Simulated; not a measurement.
**A series of single points on C**

System: C (P-3m1, 4 atoms in the cell).
Method: DFT PBEsol+D3(BJ), scalar-relativistic, plane waves, PAW, PAW set soft_1, no spin polarisation.

The 7 runs differ only in the geometry, by a strain of the cell at fixed fractional positions. Against run 4, the strain is εzz = η. The structure derives from a Materials Project entry.

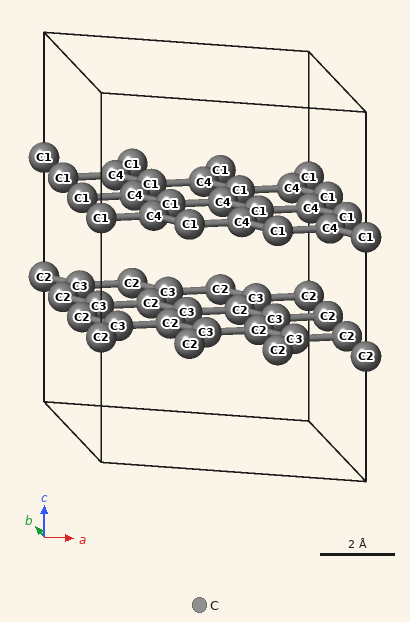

Figure 1. The structure of run 4 (ball-and-stick view of the 3 × 3 repeat of the cell, with the vacuum cut short, seen slightly off an axis; atoms are numbered from 1 in the order of the input).

**Input of run 4**
```yaml
crystal:
  lattice:
    - [2.5321, 0.0, 0.0]
    - [-1.26605, 2.1928629249, 0.0]
    - [0.0, 0.0, 24.0817809976]
  atoms:
    - { symbol: C, position: [0.0, 0.0, 0.5692472725] }
    - { symbol: C, position: [0.0, 0.0, 0.4307527275] }
    - { symbol: C, position: [0.3333333333, 0.6666666667, 0.4307319445] }
    - { symbol: C, position: [0.6666666667, 0.3333333333, 0.5692680555] }
basis:
  ecutwfc: 520.0
kpoints:
  mp_grid: { grid: [18, 18, 2] }
hamiltonian:
  xc: pbesol
  pseudopotentials: { kind: paw, paw: { folder: soft_1 } }
  dispersion: d3bj
scf:
  occupations: { method: gaussian, width: 0.15 }
output:
  forces: true
  stress: true
  eigenvalues: true
```

Command:
```bash
dft run input.yaml --threads 2 --pin off --max-ram 4096MiB --backend cpu --events-out ev --progress --plain --runs-dir out
```

Run 5 differs from it as follows:
```diff
-    - [0.0, 0.0, 24.0817809976]
+    - [0.0, 0.0, 24.8042]
```

**Results, with one run withheld**

| run | strain parameter η (%) | free energy per atom, from the lowest run given (meV) | pressure (GPa) |
| --- | --- | --- | --- |
| 1 | −9.0001 | 5.95 | −6.64 |
| 2 | −5.9999 | 2.39 | −6.52 |
| 3 | −3.0001 | 0.58 | −6.38 |
| 4 | 0.0000 | 0.00 | −6.23 |
| 5 | 2.9999 | ? | ? |
| 6 | 6.0001 | 1.04 | −5.93 |
| 7 | 8.9998 | 2.18 | −5.77 |

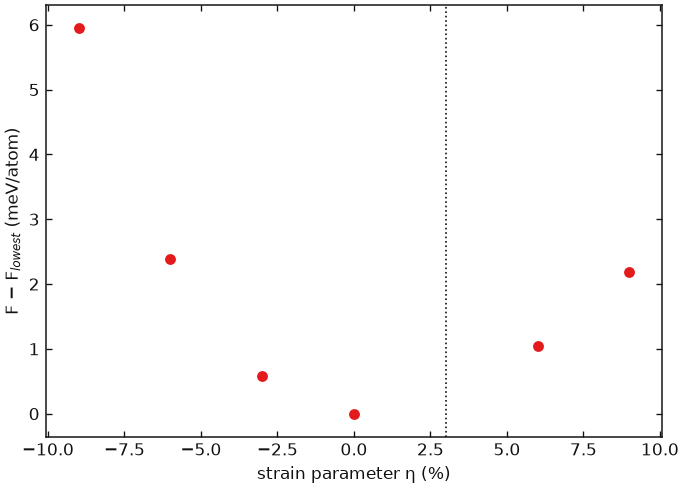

Figure 2. Free energy per atom of the runs given; the dotted line marks run 5.

Estimate the energy of run 5 from the others.

A cubic polynomial in the coordinate, fitted to the 6 runs given, misses them by at most 0.06 meV per atom. With x = η + 0.5000, it reads F = −0.019634 − 0.088331 x + 0.05373 x² − 0.0021373 x³ (meV per atom). At run 5 it gives 0.24 meV per atom, and the run itself gives 0.25. The fit has its minimum at η = 0.3668 %.

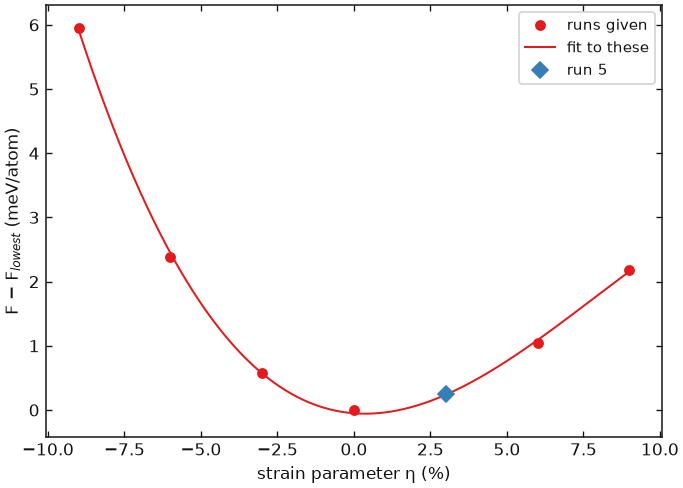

Figure 3. The fit and the withheld run.

**Output, shortened to warnings, some set-up lines, iterations and results (run 5)**
```
Warning: [file] the record states the generating functional pbe (its physics header spells it `PBE`), which answers neither for hamiltonian.xc's functional nor for the pbesol family's — results may be inconsistent (PPs are generated against a specific XC)
Basis set: ecut = 520 eV, 3753 PW (Γ), exchange–correlation on 40×40×384 points (8 copies of the dense FFT grid, shifted against one another)
Symmetry: 12 space group operations
k-points: 74 of 648
Initial density: superposition of atomic densities (neutral atoms: chi_scale 0, normalization atom)
[...]
SCF iter   1: F=—  HF=-988.502808 eV  |F-HF|=—  |Δ(HF+E_count)|=         —  Δρ=5.75e-2  dr2=3.90e0  ethr=3.10e-3  ⟨swp⟩=6.8  Hψ=6324  notcnv=0
SCF iter   2: F=—  HF=-987.164570 eV  |F-HF|=—  |Δ(HF+E_count)|=    1.34e0  Δρ=2.14e-2  dr2=7.35e-1  ethr=3.10e-3  ⟨swp⟩=4.0  Hψ=3141  notcnv=0
SCF iter   3: F=—  HF=-986.839922 eV  |F-HF|=—  |Δ(HF+E_count)|=   3.25e-1  Δρ=3.61e-3  dr2=2.65e-2  ethr=3.10e-3  ⟨swp⟩=3.0  Hψ=2511  notcnv=0
SCF iter   4: F=—  HF=-986.834585 eV  |F-HF|=—  |Δ(HF+E_count)|=   5.34e-3  Δρ=2.36e-3  dr2=1.02e-2  ethr=1.66e-4  ⟨swp⟩=2.2  Hψ=1826  notcnv=0
SCF iter   5: F=—  HF=-986.832218 eV  |F-HF|=—  |Δ(HF+E_count)|=   2.37e-3  Δρ=7.86e-4  dr2=1.33e-3  ethr=6.35e-5  ⟨swp⟩=2.2  Hψ=1353  notcnv=0
SCF iter   6: F=—  HF=-986.831901 eV  |F-HF|=—  |Δ(HF+E_count)|=   3.17e-4  Δρ=2.13e-4  dr2=5.36e-5  ethr=8.29e-6  ⟨swp⟩=2.1  Hψ=1256  notcnv=0
SCF iter   7: F=—  HF=-986.831931 eV  |F-HF|=—  |Δ(HF+E_count)|=   2.97e-5  Δρ=3.10e-5  dr2=1.17e-6  ethr=3.35e-7  ⟨swp⟩=2.6  Hψ=1518  notcnv=0
SCF iter   8: F=-986.831931 eV  HF=-986.831931 eV  |F-HF|=4.11e-8  |Δ(HF+E_count)|=   5.38e-8  Δρ=4.08e-6  dr2=8.99e-9  ethr=6.25e-10  ⟨swp⟩=10.7  Hψ=6411  notcnv=0
SCF iter   9: F=-986.831931 eV  HF=-986.831931 eV  |F-HF|=1.02e-9  |Δ(HF+E_count)|=   4.11e-8  Δρ=7.01e-7  dr2=8.44e-10  ethr=5.62e-11  ⟨swp⟩=3.9  Hψ=3820  notcnv=0
SCF 1 converged in 9 iterations: F = -986.831931 eV  dr2 = 8.44e-10
SCF converged after 9 iterations
an eigenvalue changed by more than its tolerance at an iteration that met the thresholds in force, so the SCF went on 1 time: the last check found none over its tolerance
Free energy (F): -986.831931 eV
Harris-Foulkes:  -986.831931 eV  (|F-HF|=1.02e-9)
Internal energy: -986.830872 eV  (E = F + TS)
E sigma→0 (E₀):  -986.831401 eV
Entropy (-TS):   -0.001059 eV (-0.265 meV/atom)
Fermi energy:    -1.615531 eV
--- Per-component energies (eV) ---
  E_band       = -166.941685
  E_kinetic    = 343.672969
  E_local      = -10341.560471  (includes V_loc(G=0)·N_el)
  E_nonlocal   = 92.579949
  E_hartree    = 4997.919737
  E_xc         = -183.576862
  E_vxc        = -226.779125  (∫ρ·V_xc dr)
  E_paw        = -383.872147  (= ΣΔE_a)
  E_vpaw       = -30.694767  (= ΣTr[D̂ρ^β])
  E_aug_tail   = 0.000003  (compensation charges beyond the density's cutoff)
  E_ewald      = 4488.215238
  E_disp       = -0.293691  (pairwise vdW)
  E_core_change = 0.084402  (= ΣΔE_core)
  E_smearing   = -0.001059  (= −TS)
  E_closure    = 0.000000  (closes the sum)
  Σ components = -986.831931   (vs F -986.831931, Δ=0.00e0)
--- Forces (eV/Å), atoms counted from 1 ---
  atom   1  C      0.00000000     0.00000000    -0.01095107
  atom   2  C     -0.00000000    -0.00000000     0.01095107
  atom   3  C      0.00000000     0.00000000     0.01125548
  atom   4  C     -0.00000000    -0.00000000    -0.01125548
  max |Σ_I F_I| component: 1.48e-16 eV/Å
--- Stress (GPa, compression-positive) ---
       -9.075214      -0.000000      -0.000000
       -0.000000      -9.075214      -0.000000
       -0.000000      -0.000000      -0.089901
  P = ⅓ Tr σ = -6.0801 GPa (-60.801 kbar)
```

The program warns: the PAW datasets were made with another functional.

Cost: 7 timed runs behind this (PBEsol+D3(BJ) single point; inputs of 4 atoms) took 11 to 14 s of wall time each (median 11 s), on 2 threads of Arm Neoverse N1. The hosts were shared, so the times are rough. The program was a development build.
